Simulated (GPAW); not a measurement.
**Nb3Si: optical spectrum from first principles**

Aim: the dielectric function of Nb3Si, and the optical constants that follow from it.

Program: GPAW 26.7.0. Level of theory: DFT, PBE, plane-wave PAW (GPAW data sets), scalar-relativistic, RPA, optical limit. Results are calculated unless marked as measured.

### 1. The starting structure

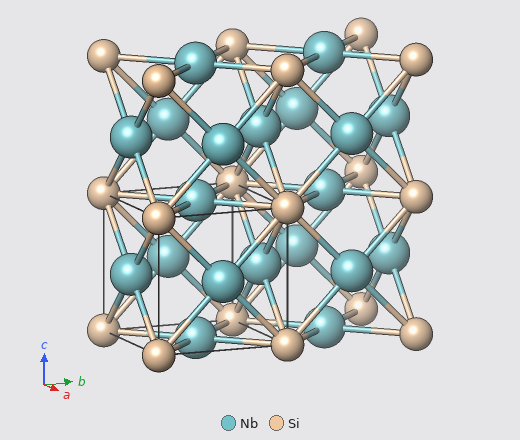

The starting structure, seen slightly off an axis (niobium teal, silicon light orange). 1×2×2 cells are drawn. Some periodic images of atoms are drawn too.

### 2. Ground state

The self-consistent density comes first; it also tells whether there is a gap, which decides the occupations and the need for a Drude term.

This step: DFT, PBE, plane-wave PAW (GPAW data sets), scalar-relativistic, ground state (GPAW 26.7.0).

Input file gs.py:

```python
from ase import Atoms
from ase.dft.bandgap import bandgap
from gpaw import GPAW, PW, FermiDirac

atoms = Atoms(['Nb', 'Nb', 'Nb', 'Si'],
              cell=[[4.22000000, 0.00000000, 0.00000000],
                    [0.00000000, 4.22000000, 0.00000000],
                    [0.00000000, 0.00000000, 4.22000000]],
              scaled_positions=[[0.50000000, 0.50000000, 0.00000000],
                                [0.50000000, 0.00000000, 0.50000000],
                                [0.00000000, 0.50000000, 0.50000000],
                                [0.00000000, 0.00000000, 0.00000000]],
              pbc=[True, True, True])
atoms.calc = GPAW(mode=PW(450), xc='PBE', kpts={'size': (5, 5, 5), 'gamma': True},
                  occupations=FermiDirac(0.05), maxiter=150, txt='gs.txt')
print('energy (eV)', atoms.get_potential_energy())
print('Fermi level (eV)', atoms.calc.get_fermi_level())
print('valence electrons', atoms.calc.get_number_of_electrons())
print('gap (eV)', bandgap(atoms.calc, output=None)[0])
print('direct gap (eV)', bandgap(atoms.calc, direct=True, output=None)[0])
atoms.calc.write('gs.gpw')
```

Started as:

```
> OMP_NUM_THREADS=1 python gs.py
```

Numbers of over 12 decimals in the logs are rounded to 6 here.

Log:

```text
__  _  _
 | _ |_)|_||  |
 |__||  | ||/\| - 26.7.0

Versions:
  Python: 3.12.14
  ASE:    3.29.0
  Numpy:  2.5.5
  Scipy:  1.18.1
  Libxc:  7.0.0

Input parameters:
  mode=PW(ecut=450.000000),
  kpts=MonkhorstPack(size=(5, 5, 5), gamma=True),
  maxiter=150,
  occupations=Occupations(name='fermi-dirac', width=0.05, fixmagmom=False),
  xc=XC(name='PBE')

Diagonalizing LCAO Hamiltonian
Converting LCAO to pw mode
    .---------.
   /|         |
  / |         |
 *  |         |
 | Nb         |
 |  .---------.
 | /  Nbb    /
 |/         /
 Si--------*

Atoms  # Å, Bohr magnetons
|   | symbol |        x |        y |        z |    initial magnetic moments |
| 0 |     Nb | 2.110000 | 2.110000 | 0.000000 | ( 0.0000,  0.0000,  0.0000) |
| 1 |     Nb | 2.110000 | 0.000000 | 2.110000 | ( 0.0000,  0.0000,  0.0000) |
| 2 |     Nb | 0.000000 | 2.110000 | 2.110000 | ( 0.0000,  0.0000,  0.0000) |
| 3 |     Si | 0.000000 | 0.000000 | 0.000000 | ( 0.0000,  0.0000,  0.0000) |

Unit cell  # Å
| periodic |        x |        y |        z |  lengths |    angles |
|      yes | 4.220000 | 0.000000 | 0.000000 | 4.220000 | 90.000000 |
|      yes | 0.000000 | 4.220000 | 0.000000 | 4.220000 | 90.000000 |
|      yes | 0.000000 | 0.000000 | 4.220000 | 4.220000 | 90.000000 |

Number of symmetries: 48
Symmetry operations  # r_c * U_cc + t_c -> r_c
|    | kind |            matrix            |
|  0 |  E   |  1, 0, 0,  0, 1, 0,  0, 0, 1 |
|  1 |  σ   |  1, 0, 0,  0, 1, 0,  0, 0,-1 |
|  2 |  σ   |  1, 0, 0,  0, 0, 1,  0, 1, 0 |
|  3 |  C4  |  1, 0, 0,  0, 0, 1,  0,-1, 0 |
|  4 |  C4  |  1, 0, 0,  0, 0,-1,  0, 1, 0 |
|  5 |  σ   |  1, 0, 0,  0, 0,-1,  0,-1, 0 |
|  6 |  σ   |  1, 0, 0,  0,-1, 0,  0, 0, 1 |
|  7 |  C2  |  1, 0, 0,  0,-1, 0,  0, 0,-1 |
|  8 |  σ   |  0, 1, 0,  1, 0, 0,  0, 0, 1 |
|  9 |  C2  |  0, 1, 0,  1, 0, 0,  0, 0,-1 |
| 10 |  C3  |  0, 1, 0,  0, 0, 1,  1, 0, 0 |
| 11 |  S6  |  0, 1, 0,  0, 0, 1, -1, 0, 0 |
| 12 |  S6  |  0, 1, 0,  0, 0,-1,  1, 0, 0 |
| 13 |  C3  |  0, 1, 0,  0, 0,-1, -1, 0, 0 |
| 14 |  C4  |  0, 1, 0, -1, 0, 0,  0, 0, 1 |
| 15 |  S4  |  0, 1, 0, -1, 0, 0,  0, 0,-1 |
| 16 |  C3  |  0, 0, 1,  1, 0, 0,  0, 1, 0 |
| 17 |  S6  |  0, 0, 1,  1, 0, 0,  0,-1, 0 |
| 18 |  σ   |  0, 0, 1,  0, 1, 0,  1, 0, 0 |
| 19 |  C4  |  0, 0, 1,  0, 1, 0, -1, 0, 0 |
| 20 |  C2  |  0, 0, 1,  0,-1, 0,  1, 0, 0 |
| 21 |  S4  |  0, 0, 1,  0,-1, 0, -1, 0, 0 |
| 22 |  S6  |  0, 0, 1, -1, 0, 0,  0, 1, 0 |
| 23 |  C3  |  0, 0, 1, -1, 0, 0,  0,-1, 0 |
| 24 |  S6  |  0, 0,-1,  1, 0, 0,  0, 1, 0 |
| 25 |  C3  |  0, 0,-1,  1, 0, 0,  0,-1, 0 |
| 26 |  C4  |  0, 0,-1,  0, 1, 0,  1, 0, 0 |
| 27 |  σ   |  0, 0,-1,  0, 1, 0, -1, 0, 0 |
| 28 |  S4  |  0, 0,-1,  0,-1, 0,  1, 0, 0 |
| 29 |  C2  |  0, 0,-1,  0,-1, 0, -1, 0, 0 |
| 30 |  C3  |  0, 0,-1, -1, 0, 0,  0, 1, 0 |
| 31 |  S6  |  0, 0,-1, -1, 0, 0,  0,-1, 0 |
| 32 |  C4  |  0,-1, 0,  1, 0, 0,  0, 0, 1 |
| 33 |  S4  |  0,-1, 0,  1, 0, 0,  0, 0,-1 |
| 34 |  S6  |  0,-1, 0,  0, 0, 1,  1, 0, 0 |
| 35 |  C3  |  0,-1, 0,  0, 0, 1, -1, 0, 0 |
| 36 |  C3  |  0,-1, 0,  0, 0,-1,  1, 0, 0 |
| 37 |  S6  |  0,-1, 0,  0, 0,-1, -1, 0, 0 |
| 38 |  σ   |  0,-1, 0, -1, 0, 0,  0, 0, 1 |
| 39 |  C2  |  0,-1, 0, -1, 0, 0,  0, 0,-1 |
| 40 |  σ   | -1, 0, 0,  0, 1, 0,  0, 0, 1 |
| 41 |  C2  | -1, 0, 0,  0, 1, 0,  0, 0,-1 |
| 42 |  C2  | -1, 0, 0,  0, 0, 1,  0, 1, 0 |
| 43 |  S4  | -1, 0, 0,  0, 0, 1,  0,-1, 0 |
| 44 |  S4  | -1, 0, 0,  0, 0,-1,  0, 1, 0 |
| 45 |  C2  | -1, 0, 0,  0, 0,-1,  0,-1, 0 |
| 46 |  C2  | -1, 0, 0,  0,-1, 0,  0, 0, 1 |
| 47 |  i   | -1, 0, 0,  0,-1, 0,  0, 0,-1 |

BZ-sampling:
  Number of BZ points: 125
  Number of IBZ points: 10

  Monkhorst-Pack size: [5, 5, 5]
  Monkhorst-Pack shift: [0, 0, 0]

K-points  # in reciprocal-cell coordinates
|   |                                coordinates |     weight |
| 0 | (  0.00000000,   0.00000000,   0.00000000) | 0.00800000 |
| 1 | (  0.20000000,   0.00000000,   0.00000000) | 0.04800000 |
| 2 | (  0.20000000,   0.20000000,   0.00000000) | 0.09600000 |
| 3 | (  0.20000000,   0.20000000,   0.20000000) | 0.06400000 |
| 4 | (  0.40000000,   0.00000000,   0.00000000) | 0.04800000 |
| 5 | (  0.40000000,   0.20000000,   0.00000000) | 0.19200000 |
| 6 | (  0.40000000,   0.20000000,   0.20000000) | 0.19200000 |
| 7 | (  0.40000000,   0.40000000,   0.00000000) | 0.09600000 |
| 8 | (  0.40000000,   0.40000000,   0.20000000) | 0.19200000 |
| 9 | (  0.40000000,   0.40000000,   0.40000000) | 0.06400000 |

Plane wave coefficients: 1647
Cutoff: 450.000000 eV

Spin-components: 1 (collinear spins)
Bands:           30
Projectors:      23
Spin-degeneracy: 2
Datatype:        complex128

Parallelization:
  kpt:    1
  domain: 1
  band:   1

Density:
  Valence electrons: 43.0
  Components: 1
  Grid points: [21 21 21]
  Charge: 0.0  # |e|

Potential:
  Grid points: [21 21 21]

species:
  Nb:
    name:    Niobium
    id:
    Z:       41.0
    valence: 13
    core:    28
    charge:  0.0  # [|e|]
    compensation charges:
      type: gauss
      rc: 0.40  # [Å]
      lmax: 2
    cutoffs:
      filter: 2.35  # [Å]
      core: 1.51  # [Å]
    projectors
    | kind |    occ | energy [eV] | rcut [Å] |
    |   4s |  2.000 |     -58.361 |    1.323 |
    |   5s |  1.000 |      -3.980 |    1.323 |
    |   4p |  6.000 |     -34.526 |    1.323 |
    |   5p |  0.000 |      -1.111 |    1.323 |
    |   4d |  4.000 |      -3.041 |    1.244 |
    |    d |        |      24.171 |    1.244 |

    Using partial waves for Nb as LCAO basis

  Si:
    name:    Silicon
    id:
    Z:       14.0
    valence: 4
    core:    10
    charge:  0.0  # [|e|]
    compensation charges:
      type: gauss
      rc: 0.33  # [Å]
      lmax: 2
    cutoffs:
      filter: 1.86  # [Å]
      core: 2.06  # [Å]
    projectors
    | kind |    occ | energy [eV] | rcut [Å] |
    |   3s |  2.000 |     -10.812 |    1.058 |
    |   3p |  2.000 |      -4.081 |    1.058 |
    |    s |        |      16.399 |    1.058 |
    |    p |        |      23.130 |    1.058 |
    |    d |        |       0.000 |    1.058 |

    Using partial waves for Si as LCAO basis

Reference energy: -319604.787618  # eV

eigensolver:
  PPCG
  Converge bands: occupied
  niter=2

density mixing:
  MSR1-Mixer
  Pratt-step length: 0.05
  Maximum mixing coefficient: 0.75
  Old densities: 10
  SVD Regularization: 0.005
  Good broyden scale: 1.0
  Trust region scale: 1.0
  Backstep threshold: 4.0
  History deletion threshold: 6.0
  Fourier metric: weight=20.0, sigma=0.015

occupation numbers:
  Fermi-Dirac:
    width: 0.0500  # eV

poisson solver:
  ecut: 3600.000000  # eV

xc functional:
  name: PBE with 2 nearest neighbor stencil

convergence criteria:
- Maximum [total energy] change in last 3 cyles: 0.0005 eV / valence electron
- Maximum integral of absolute [dens]ity change: 0.0001 electrons / valence electron
- Maximum integral of absolute [eigenst]ate change: 4e-08 eV^2 / valence electron
maximum number of iterations: 150

SCF iterations
|iter     |      energy | eigst |  dens |
|iter:   1||  -39.382934 | +0.13 |       |
|iter:   2||  -38.915529 | -1.86 | -0.97 |
|iter:   3||  -37.122325 | -0.38 | -1.01 |
|iter:   4||  -37.079669 | -1.74 | -1.69 |
|iter:   5||  -37.073393 | -2.65 | -1.97 |
|iter:   6||  -37.073884c| -3.82 | -2.36 |
|iter:   7||  -37.073863c| -5.23 | -3.48 |
|iter:   8||  -37.073870c| -6.52 | -4.00c|
|iter:   9||  -37.073869c| -7.58c| -4.99c|

Converged in 9 steps
SCF loop duration: 7.492 s (0.832 s/step)
Energy contributions relative to reference atoms: (reference = -319604.787618)

Energy contributions:
  Kinetic:         -24.004628
  Coulomb:           6.234765
  Zero:             -0.105592
  External:          0.000000
  Xc:              -19.183389
  Entropy:          -0.030051
  Spinorbit:         0.000000
  ----------------------------
  Free energy:     -37.088894
  Extrapolated:    -37.073869

dipole moment: (-24.596396, -24.596396, -24.596396)  # |e|*Ang

Fermi level: 9.781
Eigenvalues  # (at kpt = [0.000, 0.000, 0.000])
| band index |      eig [eV] | occ [0-2] |
|          0 |       -44.965 |     2.000 |
|        ... |               |           |
|         14 |         7.094 |     2.000 |
|         15 |         7.094 |     2.000 |
|         16 |         7.437 |     2.000 |
|         17 |         7.437 |     2.000 |
|         18 |         7.437 |     2.000 |
|         19 |         9.456 |     1.997 |
|         20 |         9.456 |     1.997 |
|         21 |         9.456 |     1.997 |
|         22 |        11.257 |     0.000 |
|         23 |        11.257 |     0.000 |
|         24 |        11.257 |     0.000 |
|         25 |        13.267 |     0.000 |
|         26 |        13.267 |     0.000 |
|         27 |        13.277 |     0.000 |
|         28 |        14.363 |     0.000 |
|         29 |        15.045 |     0.000 |

No gap
No difference between direct/indirect transitions

--- standard output ---
energy (eV) -37.073869
Fermi level (eV) 9.781187
valence electrons 43.0
gap (eV) 0.0
direct gap (eV) 0.0
```

Run time: 9.1 s. Hardware: 1 thread of Arm Neoverse V2, shared host; peak memory 0.15 GiB.

Numbers from this step:

```
energy       : -37.07 eV
Fermi energy : 9.781 eV
electrons    : 43
```

There are states at the Fermi level within the smearing, so the occupations stay smeared and the carriers get a Drude term.

### 3. Bands for the response

At the fixed density, many empty bands are solved on the mesh of the response, since the spectrum sums over them.

This step: DFT, PBE, plane-wave PAW (GPAW data sets), scalar-relativistic, bands at fixed density (GPAW 26.7.0).

Input file nscf.py:

```python
from ase.dft.bandgap import bandgap
from gpaw import GPAW, FermiDirac

calc = GPAW('gs.gpw').fixed_density(kpts={'size': (8, 8, 8), 'gamma': True}, nbands=65, convergence={'bands': 59},
                                    occupations=FermiDirac(0.05), txt='nscf.txt')
print('gap (eV)', bandgap(calc, output=None)[0])
print('direct gap (eV)', bandgap(calc, direct=True, output=None)[0])
print('top band over the Fermi level (eV)', min(calc.get_eigenvalues(kpt=k)[58] for k in range(len(calc.get_ibz_k_points()))) - calc.get_fermi_level())
calc.write('full.gpw', mode='all')
```

Started as:

```
> OMP_NUM_THREADS=1 python nscf.py
```

Log:

```text
Diagonalizing LCAO Hamiltonian
Converting LCAO to pw mode
convergence criteria:
- Maximum integral of absolute [eigenst]ate change: 4e-08 eV^2 / valence electron
maximum number of iterations: 150

SCF iterations
|iter     |      energy | eigst |  dens |
|iter:   1||             | +2.89 |       |
|iter:   2||             | +1.74 |       |
|iter:   3||             | +0.43 |       |
|iter:   4||             | -0.72 |       |
|iter:   5||             | -1.66 |       |
|iter:   6||             | -2.53 |       |
|iter:   7||             | -3.40 |       |
|iter:   8||             | -4.25 |       |
|iter:   9||             | -5.09 |       |
|iter:  10||             | -5.91 |       |
|iter:  11||             | -6.68 |       |
|iter:  12||             | -7.13 |       |
|iter:  13||             | -7.54c|       |
SCF steps: 13
  __  _  _
 | _ |_)|_||  |
 |__||  | ||/\| - 26.7.0

Versions:
  Python: 3.12.14
  ASE:    3.29.0
  Numpy:  2.5.5
  Scipy:  1.18.1
  Libxc:  7.0.0

Input parameters:
  mode=PW(ecut=450.000000),
  convergence={'bands': 59},
  gpts=array([21, 21, 21]),
  kpts=MonkhorstPack(size=(8, 8, 8), gamma=True),
  maxiter=150,
  nbands=65,
  occupations=Occupations(name='fermi-dirac', width=0.05, fixmagmom=False),
  parallel={},
  xc=XC(name='PBE')

--- standard output ---
gap (eV) 0.0
direct gap (eV) 0.0
top band over the Fermi level (eV) 24.397733
```

Elapsed: 73 s, on 1 thread; peak memory 0.23 GiB.

### 4. Dielectric function, RPA

Local fields let the induced charge screen the field inside the cell, which as a rule lowers ε, most along directions where the density is uneven.

This step: DFT, PBE, plane-wave PAW (GPAW data sets), scalar-relativistic, RPA, optical limit (GPAW 26.7.0).

Input file df.py:

```python
from gpaw.response.df import DielectricFunction

df = DielectricFunction('full.gpw', frequencies={'type': 'nonlinear', 'domega0': 0.03, 'omega2': 8},
                        ecut=30,
                        eta=0.1,
                        nbands=59,
                        rate=0.05,
                        txt='df.txt')
for direction in ['x']:
    df.get_dielectric_function(xc='RPA', direction=direction, filename=f'df_{direction}.csv')
```

Started as:

```
> OMP_NUM_THREADS=1 python df.py
```

Log:

```text
Using integrator: PointIntegrator
NonLinearFrequencyDescriptor(from 0.000 to 81.130 eV, 521 points)
Nonperiodic BCs:  [False False False]
Using integrator: PointIntegrator
NonLinearFrequencyDescriptor(from 0.000 to 81.130 eV, 521 points)
Nonperiodic BCs:  [False False False]
Using integrator: PointIntegrator

Calculating chi0 body with:
    Ground state adapter containing:
    Number of spins: 1
    Number of kpoints: 512
    Number of irreducible kpoints: 35
    Number of completely occupied states: 19
    Number of partially occupied states: 23

    Linear response parametrization:
    q_c: [0.0, 0.0, 0.0]
    Number of frequency points: 521
    Planewave cutoff: 30.0
    Number of bands: 59
    Number of planewaves: 27
    Broadening (eta): 0.1

Integrating chi0 body.

Symmetries of q_c:
    Direct symmetries (Uq -> q): 48
    Indirect symmetries (TUq -> q): 0
In total 48 allowed symmetries.

35 groups of equivalent kpoints. 93.1640625% reduction.

Integral kind: spectral function

Calculating chi0 optical extensions with:
    Ground state adapter containing:
    Number of spins: 1
    Number of kpoints: 512
    Number of irreducible kpoints: 35
    Number of completely occupied states: 19
    Number of partially occupied states: 23

    Linear response parametrization:
    Number of frequency points: 521
    Planewave cutoff: 30.0
    Number of bands: 59
    Number of planewaves: 27
    Broadening (eta): 0.1
Integrating chi0 head and wings.

Symmetries of q_c:
    Direct symmetries (Uq -> q): 48
    Indirect symmetries (TUq -> q): 0
In total 48 allowed symmetries.

35 groups of equivalent kpoints. 93.1640625% reduction.

Integral kind: spectral function wings

Calculating drude chi0 with:
    Number of frequency points:521
    Plasma frequency decay rate: 0.05 eV

    Ground state adapter containing:
    Number of spins: 1
    Number of kpoints: 512
    Number of irreducible kpoints: 35
    Number of completely occupied states: 19
    Number of partially occupied states: 23

Symmetries of q_c:
    Direct symmetries (Uq -> q): 48
    Indirect symmetries (TUq -> q): 0
In total 48 allowed symmetries.

35 groups of equivalent kpoints. 93.1640625% reduction.

Integral kind: intraband
Plasma frequency:
[[3.9-0.j 0. +0.j 0. +0.j]
 [0. +0.j 3.9-0.j 0. +0.j]
 [0. +0.j 0. +0.j 3.9-0.j]]
```

It took 15 s on 1 thread; peak memory 0.25 GiB.

The Im ε, E ∥ x has structure finer than the step of the table below, so its rows give means over 1 eV, whole bins alone (the curve runs from 0.305 to 19.9 eV). Peaks (eV: height): 1.2: 33.1, 2.0: 37.6.

Sum at mesh points, not converged in k. Im ε, E ∥ x against photon energy; means over each step:

```tsv
photon energy (eV)	Im ε, E ∥ x
1	29.8
2	32.4
3	16.6
4	13.0
5	12.5
6	9.01
7	4.86
8	2.42
9	2.18
10	1.87
11	1.34
12	1.59
13	1.46
14	0.983
15	0.676
16	0.535
17	0.409
18	0.316
19	0.261
```

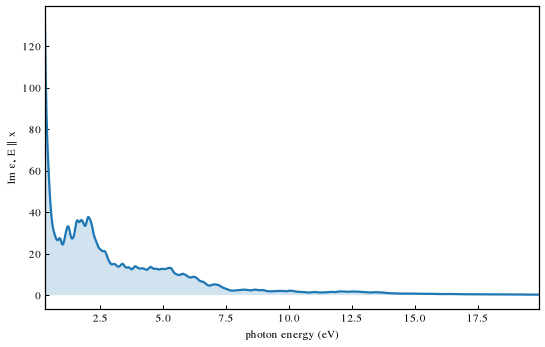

Im ε, E ∥ x against photon energy.

Values under 1 per cm are given as 1; sum at mesh points, not converged in k. The absorption coefficient, E ∥ x by photon energy:

```tsv
photon energy (eV)	absorption coefficient, E ∥ x (1/cm)
1.01	2.9e5
1.99	7.9e5
3.02	9.2e5
3.98	1.1e6
4.98	1.4e6
6.02	1.7e6
6.99	1.7e6
8.03	1.5e6
9.02	1.6e6
10.03	1.5e6
11.03	1.4e6
12.02	1.4e6
13.00	1.6e6
14.04	1.6e6
14.96	1.4e6
16.03	1.2e6
16.96	1.1e6
18.05	8.7e5
18.97	5.9e5
```

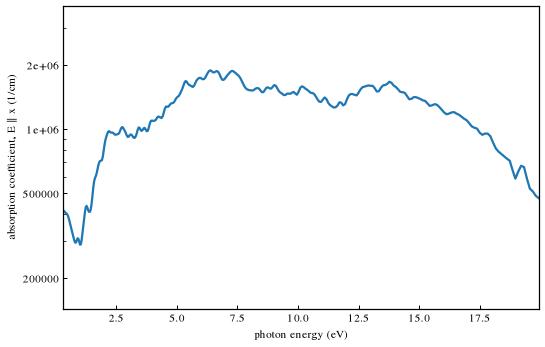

Absorption coefficient, E ∥ x against photon energy.

Sum at mesh points, not converged in k. The reflectivity at normal incidence, E ∥ x by photon energy; read off at these points:

```tsv
photon energy (eV)	reflectivity at normal incidence, E ∥ x (%)
1.0	52.6
2.0	61.2
2.2	64.3
3.0	53.6
4.0	49.1
5.0	50.6
6.0	57.7
6.8	64.8
7.0	59.1
7.6	70.8
8.0	59.0
9.0	54.5
10.0	44.5
10.3	51.9
11.0	41.7
12.0	30.2
13.0	41.1
14.0	49.6
15.0	45.3
16.0	42.9
17.0	40.8
18.0	36.7
19.0	22.0
```

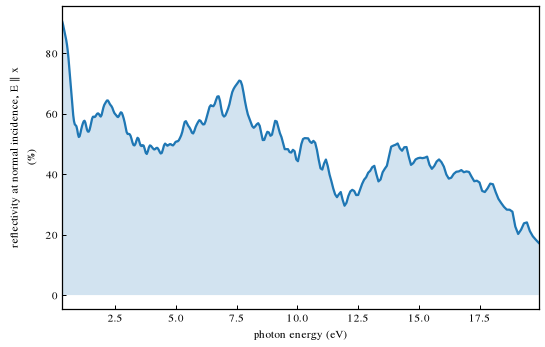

Reflectivity at normal incidence, E ∥ x against photon energy.

The loss function −Im 1/ε at q → 0, E ∥ x has structure finer than the step of the table below, so its rows give means over 1 eV, whole bins alone (the curve runs from 0.305 to 19.9 eV). Peaks (eV: height): 18.9: 4.21, 19.4: 4.21.

Sum at mesh points, not converged in k. The loss function −Im 1/ε at q → 0, E ∥ x by energy loss; means over each step:

```tsv
energy loss (eV)	loss function −Im 1/ε at q → 0, E ∥ x
1	0.0285
2	0.0298
3	0.0591
4	0.0765
5	0.0745
6	0.0795
7	0.0866
8	0.140
9	0.208
10	0.273
11	0.410
12	0.506
13	0.455
14	0.483
15	0.741
16	1.09
17	1.65
18	2.79
19	3.73
```

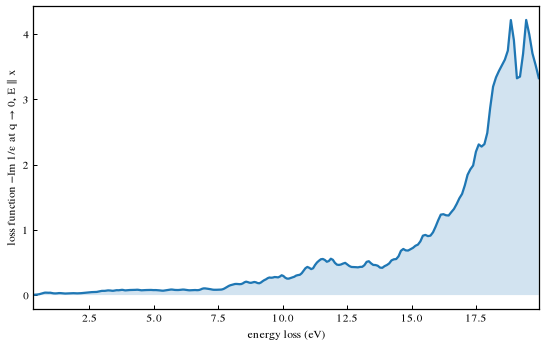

Loss function −Im 1/ε at q → 0, E ∥ x, plotted against energy loss.

The Im ε, E ∥ x has structure finer than the step of the table below, so its rows give means over 1 eV, whole bins alone (the curve runs from 0.305 to 19.9 eV). Peaks (eV: height): without local fields 1.2: 33.4, 2.0: 38.2; with local fields 1.2: 33.1, 2.0: 37.6.

Sum at mesh points, not converged in k. The Im ε, E ∥ x by photon energy; means over each step:

```tsv
photon energy (eV)	without local fields	with local fields
1	29.9	29.8
2	32.7	32.4
3	16.8	16.6
4	12.8	13.0
5	12.1	12.5
6	8.91	9.01
7	4.71	4.86
8	2.36	2.42
9	2.22	2.18
10	1.95	1.87
11	1.44	1.34
12	1.63	1.59
13	1.30	1.46
14	0.790	0.983
15	0.607	0.676
16	0.575	0.535
17	0.493	0.409
18	0.388	0.316
19	0.315	0.261
```

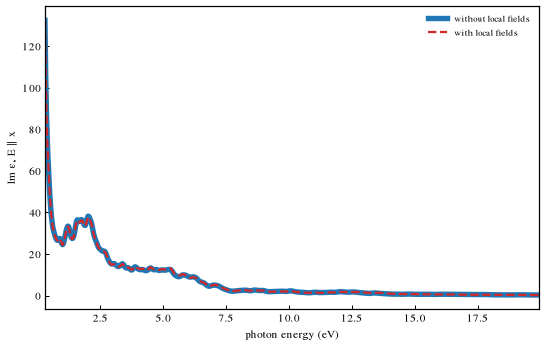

Im ε, E ∥ x, plotted against photon energy.

At chosen wavelengths:

```tsv
wavelength (nm)	n	k	R (%)	1/α
1550	3.63	3.654	58.3	34 nm
1064	5.04	3.128	56.4	27 nm
800	5.23	3.329	58.1	19 nm
405	2.49	3.022	53.3	11 nm
365	2.59	2.901	51.4	10 nm
308	2.41	2.685	48.8	9.1 nm
193	1.25	2.884	62.6	5.3 nm
```

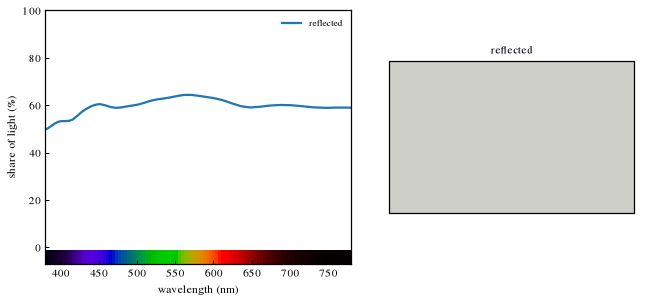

Light reflected across the visible range, with the colour that it makes of daylight (sRGB).

In reflection the computed colour is light grey: x = 0.317, y = 0.337, luminous reflectivity 63 %.

### 5. Summary of results

In words: At this level (PBE, RPA) Nb3Si is a metal. The mesh is too coarse to trust the carriers' weight, the reflectivity or the colour to better than tens of per cent. In reflection the computed colour is light grey: x = 0.317, y = 0.337, luminous reflectivity 63 %. The carriers' damping of 0.05 eV is typed, not computed; it shapes the response at the lowest energies. In this version of GPAW the matrix elements of the optical limit are incomplete, which can lower ε − 1 by up to a tenth where first-row anions or d states rule, and shift it by more in d metals. GPAW's carrier term has the form −ωp²/(ω + i·rate)², which damps like twice the rate and fails at low energy, so the curves leave the lowest energies out. The sum runs over mesh points 0.19 Å⁻¹ apart with no interpolation, so peaks are partly noise of the mesh, and the Drude plasma energy, a sum over the Fermi surface, isn't converged.

[Machine, clock and banner lines and Python warnings are left out of the logs.]

[Logs are printed without paths, hosts, clocks, repeated set-up lines and the standing remarks that a program may print on its own settings, such as how far it seeks lower states.]

[Hosts, paths, dates, database ids (printed as entryN), source tags and the programs' standing remarks are cut or masked in the printed files.]
